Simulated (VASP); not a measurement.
# Band-structure run, with input and output: C (part 1 of 2)

C (R-3m, 12 atoms in the cell), computed with Kohn-Sham DFT of a periodic cell, PBE with D3, VASP PAW PBE potentials, hard, no spin polarisation (VASP 6.6.1).

The structure derives from a Materials Project entry.

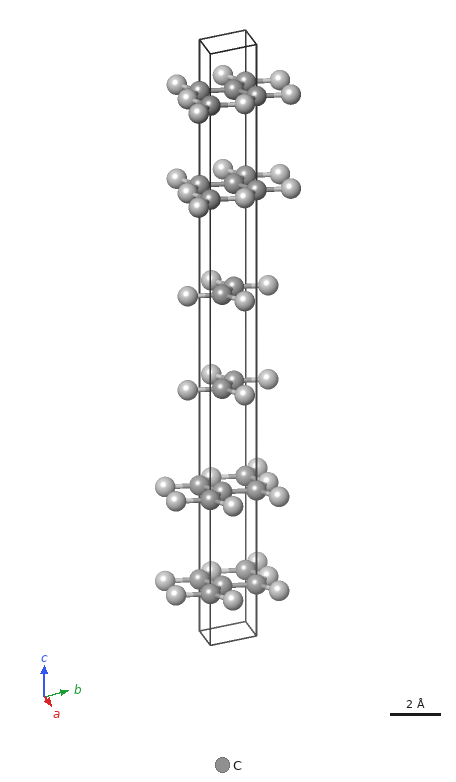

*The structure as given in the input (ball-and-stick view of the cell of the calculation, seen slightly off an axis; neighbours outside the cell are drawn fainter).*

## INCAR
```
ALGO = Normal ; EDIFF = 1E-6
ENCUT = 900 ; GGA = PE
ISIF = 2 ; ISMEAR = -1
IVDW = 11 ; LASPH = T
LCHARG = F ; LREAL = F
LWAVE = F ; NBANDS = 36
NELM = 60 ; PREC = Accurate
SIGMA = 0.05
```

## KPOINTS
```
k-points
0
Gamma
  12 12 2
```

## KPOINTS_OPT
```
path GMKGALHA,LM,KH
15
line-mode
reciprocal
 0.0000000000  0.0000000000  0.0000000000  G
 0.5000000000  0.0000000000  0.0000000000  M

 0.5000000000  0.0000000000  0.0000000000  M
 0.3333333333  0.3333333333  0.0000000000  K

 0.3333333333  0.3333333333  0.0000000000  K
 0.0000000000  0.0000000000  0.0000000000  G

 0.0000000000  0.0000000000  0.0000000000  G
 0.0000000000  0.0000000000  0.5000000000  A

 0.0000000000  0.0000000000  0.5000000000  A
 0.5000000000  0.0000000000  0.5000000000  L

 0.5000000000  0.0000000000  0.5000000000  L
 0.3333333333  0.3333333333  0.5000000000  H

 0.3333333333  0.3333333333  0.5000000000  H
 0.0000000000  0.0000000000  0.5000000000  A

 0.5000000000  0.0000000000  0.5000000000  L
 0.5000000000  0.0000000000  0.0000000000  M

 0.3333333333  0.3333333333  0.0000000000  K
 0.3333333333  0.3333333333  0.5000000000  H
```

## POSCAR
```
C 
 1.0000000000000000
     2.4663762000000000    0.0000000000000000    0.0000000000000000
    -1.2331880999999996    2.1359444444893296    0.0000000000000000
     0.0000000000000000    0.0000000000000000   24.8478453100000003
 C  
  12
Cartesian
 -0.0000000001233184  1.4239629630640842 18.7312934145311836
  1.2331881001233189  0.7119814814252454  6.1165518954688176
  2.4663761998766818  0.0000000000711977  2.1660632078645139
  0.0000000001233189  1.4239629629216883 14.3991669988021496
  1.2331880998766815  0.7119814815676407 10.4486783111978507
 -1.2331880998766809  2.1359444444181319 22.6817821021354824
  0.0000000000000000  0.0000000000000000 18.7315496778142183
  0.0000000000000000  0.0000000000000000  6.1162956321857820
  1.2331881000000002  0.7119814814964431  2.1663194711475500
  1.2331881000000002  0.7119814814964431 14.3989107355191130
  0.0000000000000003  1.4239629629928863 10.4489345744808819
  0.0000000000000003  1.4239629629928863 22.6815258388524477
```

Launched with:
```bash
ase convert -i cif -o vasp C.cif POSCAR
cat potpaw_PBE.64/C_h/POTCAR > POTCAR
mpirun -np 1 vasp_std > vasp.out
```

## OSZICAR
```
N       E                     dE             d eps       ncg     rms          rms(c)
DAV:   1     0.322986788474E+03    0.32299E+03   -0.31364E+04  2736   0.186E+03
DAV:   2    -0.769834308194E+02   -0.39997E+03   -0.37692E+03  3740   0.316E+02
DAV:   3    -0.117121451614E+03   -0.40138E+02   -0.39737E+02  3400   0.104E+02
DAV:   4    -0.118161678764E+03   -0.10402E+01   -0.10372E+01  3572   0.172E+01
DAV:   5    -0.118196063586E+03   -0.34385E-01   -0.34363E-01  3700   0.311E+00    0.136E+01
DAV:   6    -0.112750392509E+03    0.54457E+01   -0.50798E+00  3280   0.914E+00    0.721E+00
DAV:   7    -0.110847879319E+03    0.19025E+01   -0.60176E+00  3308   0.967E+00    0.126E+00
DAV:   8    -0.110890609071E+03   -0.42730E-01   -0.20331E-01  3296   0.214E+00    0.190E-01
DAV:   9    -0.110891667237E+03   -0.10582E-02   -0.10526E-02  3560   0.486E-01    0.767E-02
DAV:  10    -0.110892634882E+03   -0.96765E-03   -0.10800E-03  3372   0.179E-01    0.183E-02
DAV:  11    -0.110892673277E+03   -0.38395E-04   -0.12273E-04  3452   0.513E-02    0.626E-03
DAV:  12    -0.110892681253E+03   -0.79761E-05   -0.78521E-06  3136   0.167E-02    0.203E-03
DAV:  13    -0.110892682066E+03   -0.81323E-06   -0.17325E-06  2800   0.803E-03
   1 F= -.11172762E+03 E0= -.11172514E+03  d E =-.496556E-02
       N       E                     dE             ncg
DAV:   1     0.508565309973E+04   -0.84083E+05     2736
DAV:   2    -0.849427655275E+04   -0.13580E+05     3708
DAV:   3    -0.986153136438E+04   -0.13673E+04     3268
DAV:   4    -0.989358981625E+04   -0.32058E+02     3500
DAV:   5    -0.989458353269E+04   -0.99372E+00     3560
DAV:   6    -0.989462692204E+04   -0.43389E-01     3688
DAV:   7    -0.989462837200E+04   -0.14500E-02     3528
DAV:   8    -0.989462844656E+04   -0.74563E-04     3368
DAV:   9    -0.989462845077E+04   -0.42093E-05     2616
DAV:  10    -0.989462845127E+04   -0.50086E-06     2320
       N       E                     dE             ncg
DAV:   1     0.707154796778E+04   -0.18747E+05     2736
DAV:   2    -0.734054532804E+04   -0.14412E+05     3684
DAV:   3    -0.906875741713E+04   -0.17282E+04     3472
DAV:   4    -0.911013724997E+04   -0.41380E+02     3616
DAV:   5    -0.911155536385E+04   -0.14181E+01     3964
DAV:   6    -0.911161662815E+04   -0.61264E-01     3928
DAV:   7    -0.911161792009E+04   -0.12919E-02     3928
DAV:   8    -0.911161797191E+04   -0.51823E-04     3444
DAV:   9    -0.911161797455E+04   -0.26388E-05     2704
DAV:  10    -0.911161797487E+04   -0.31508E-06     2684
       N       E                     dE             ncg
DAV:   1     0.521329908224E+04   -0.90550E+05     2736
DAV:   2    -0.845496537533E+04   -0.13668E+05     3716
DAV:   3    -0.984863636261E+04   -0.13937E+04     3252
DAV:   4    -0.988196730464E+04   -0.33331E+02     3460
DAV:   5    -0.988297759605E+04   -0.10103E+01     3480
DAV:   6    -0.988301895729E+04   -0.41361E-01     3580
DAV:   7    -0.988302068587E+04   -0.17286E-02     3468
DAV:   8    -0.988302077567E+04   -0.89793E-04     3364
DAV:   9    -0.988302078039E+04   -0.47228E-05     2560
DAV:  10    -0.988302078091E+04   -0.51537E-06     2240
       N       E                     dE             ncg
DAV:   1     0.338145396967E+05   -0.66151E+05     1512
DAV:   2     0.265377880454E+05   -0.72768E+04     2000
DAV:   3     0.258903343792E+05   -0.64745E+03     1712
DAV:   4     0.258743990196E+05   -0.15935E+02     1884
DAV:   5     0.258739178024E+05   -0.48122E+00     1852
DAV:   6     0.258738983635E+05   -0.19439E-01     1916
DAV:   7     0.258738974462E+05   -0.91726E-03     1824
DAV:   8     0.258738974108E+05   -0.35450E-04     1824
DAV:   9     0.258738974088E+05   -0.20195E-05     1300
DAV:  10     0.258738974085E+05   -0.21911E-06     1048
```

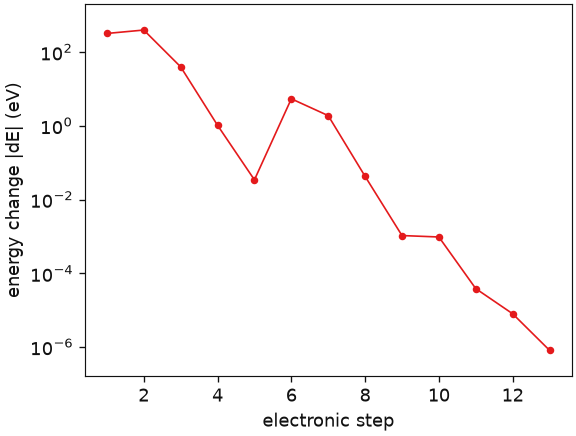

*Convergence of the self-consistent field: energy change |dE| against the electronic step.*

It takes 13 electronic steps. The density is held fixed in the first few steps, and dE rises again when its update begins.

## Parts of OUTCAR
```
EDIFF = 1E-6
   ENCUT = 900
   GGA = PE
   ISIF = 2
   ISMEAR = -1
   IVDW = 11
   LASPH = T
   LREAL = F
   NELM = 60
   PREC = Accurate
 IVDW          = 11
 VDW_S6        =  1.00000000  s6, scaling of the dipole-dipole dispersion
 VDW_S8        =  0.72200000  s8, scaling of the dipole-quadrupole dispersion
 VDW_RADIUS    = 50.20216178  two-body interaction cutoff (in Angstroms)
 VDW_CNRADIUS  = 21.16708996  CN, coordination number cutoff (in Angstroms)

 ion  position               nearest neighbor table
   1  0.333  0.667  0.754-   7 1.42   7 1.42   7 1.42
   2  0.667  0.333  0.246-   8 1.42   8 1.42   8 1.42
   3  1.000  0.000  0.087-   9 1.42   9 1.42   9 1.42
   4  0.333  0.667  0.579-  10 1.42  10 1.42  10 1.42
   5  0.667  0.333  0.421-  11 1.42  11 1.42  11 1.42
   6  0.000  1.000  0.913-  12 1.42  12 1.42  12 1.42
   7  0.000  0.000  0.754-   1 1.42   1 1.42   1 1.42
   8  0.000  0.000  0.246-   2 1.42   2 1.42   2 1.42
   9  0.667  0.333  0.087-   3 1.42   3 1.42   3 1.42
  10  0.667  0.333  0.579-   4 1.42   4 1.42   4 1.42
  11  0.333  0.667  0.421-   5 1.42   5 1.42   5 1.42
  12  0.333  0.667  0.913-   6 1.42   6 1.42   6 1.42

  LATTYP: Found a hexagonal cell.
 ALAT       =     2.4663762000
 C/A-ratio  =    10.0746371579

  Lattice vectors:

 A1 = (   2.4663762000,   0.0000000000,   0.0000000000)
 A2 = (  -1.2331881000,   2.1359444445,   0.0000000000)
 A3 = (   0.0000000000,   0.0000000000,  24.8478453100)

Analysis of symmetry for initial positions (statically):
=====================================================================
 Subroutine PRICEL returns following result:

  LATTYP: Found a trigonal (rhomboedric) cell.
 ALAT       =     8.4041289537
 COS(alpha) =     0.9569371042

  Lattice vectors:

 A1 = (   1.2331881000,  -0.7119814815,  -8.2826151033)
 A2 = (  -1.2331881000,  -0.7119814815,  -8.2826151033)
 A3 = (  -0.0000000000,   1.4239629630,  -8.2826151033)

   3 primitive cells build up your supercell.

 Routine SETGRP: Setting up the symmetry group for a
 hexagonal supercell.

 Subroutine GETGRP returns: Found 12 space group operations
 (whereof 12 operations were pure point group operations)
 out of a pool of 24 trial point group operations.

The static configuration has the point symmetry D_3d.

Analysis of symmetry for dynamics (positions and initial velocities):
=====================================================================
 Subroutine PRICEL returns following result:

  LATTYP: Found a trigonal (rhomboedric) cell.
 ALAT       =     8.4041289537
 COS(alpha) =     0.9569371042

  Lattice vectors:

 A1 = (   1.2331881000,  -0.7119814815,  -8.2826151033)
 A2 = (  -1.2331881000,  -0.7119814815,  -8.2826151033)
 A3 = (  -0.0000000000,   1.4239629630,  -8.2826151033)

   3 primitive cells build up your supercell.

 Routine SETGRP: Setting up the symmetry group for a
 hexagonal supercell.

 Subroutine GETGRP returns: Found 12 space group operations
 (whereof 12 operations were pure point group operations)
 out of a pool of 24 trial point group operations.

The dynamic configuration has the point symmetry D_3d.

 Subroutine INISYM returns: Found 12 space group operations
 (whereof 12 operations are pure point group operations),
 and found     3 'primitive' translations

----------------------------------------------------------------------------------------

                                     Primitive cell

  volume of cell :      43.6332

  direct lattice vectors                    reciprocal lattice vectors
     1.233188100 -0.711981481 -8.282615103     0.405453150 -0.234088485 -0.040244938
    -1.233188100 -0.711981481 -8.282615103    -0.405453150 -0.234088485 -0.040244938
    -0.000000000  1.423962963 -8.282615103    -0.000000000  0.468176971 -0.040244938

  length of vectors
     8.404128954  8.404128954  8.404128954     0.469903534  0.469903534  0.469903534

  position of ions in fractional coordinates (direct lattice)
     0.912826920  0.912826920  0.912826920
     0.087173080  0.087173080  0.087173080
     0.246149940  0.246149940  0.246149940
     0.753850060  0.753850060  0.753850060

  ion indices of the primitive-cell ions
   primitive index   ion index
                 1           1
                 2           4
                 3          11
                 4          12

----------------------------------------------------------------------------------------

 KPOINTS: k-points

Automatic generation of k-mesh.
 Grid dimensions read from file:
 generate k-points for:   12   12    2

 Generating k-lattice:

  Cartesian coordinates                     Fractional coordinates (reciprocal lattice)
     0.033787763  0.019507374  0.000000000     0.083333333  0.000000000  0.000000000
     0.000000000  0.039014748  0.000000000     0.000000000  0.083333333  0.000000000
     0.000000000  0.000000000  0.020122469     0.000000000  0.000000000  0.500000000

  Length of vectors
     0.039014748  0.039014748  0.020122469

  Shift w.r.t. Gamma in fractional coordinates (k-lattice)
     0.000000000  0.000000000  0.000000000

 Subroutine IBZKPT returns following result:
 ===========================================

 Found     38 irreducible k-points:

 Following reciprocal coordinates:
            Coordinates               Weight
  0.000000  0.000000  0.000000      1.000000
  0.083333  0.000000  0.000000      6.000000
  0.166667  0.000000  0.000000      6.000000
  0.250000  0.000000  0.000000      6.000000
  0.333333 -0.000000  0.000000      6.000000
  0.416667  0.000000  0.000000      6.000000
  0.500000  0.000000  0.000000      3.000000
  0.083333  0.083333  0.000000      6.000000
  0.166667  0.083333  0.000000     12.000000
  0.250000  0.083333  0.000000     12.000000
  0.333333  0.083333  0.000000     12.000000
  0.416667  0.083333  0.000000     12.000000
  0.166667  0.166667  0.000000      6.000000
  0.250000  0.166667  0.000000     12.000000
  0.333333  0.166667  0.000000     12.000000
  0.416667  0.166667  0.000000      6.000000
  0.250000  0.250000  0.000000      6.000000
  0.333333  0.250000  0.000000     12.000000
  0.333333  0.333333  0.000000      2.000000
  0.000000  0.000000  0.500000      1.000000
  0.083333  0.000000  0.500000      6.000000
  0.166667  0.000000  0.500000      6.000000
  0.250000  0.000000  0.500000      6.000000
  0.333333 -0.000000  0.500000      6.000000
 [... further k-points ...]
```
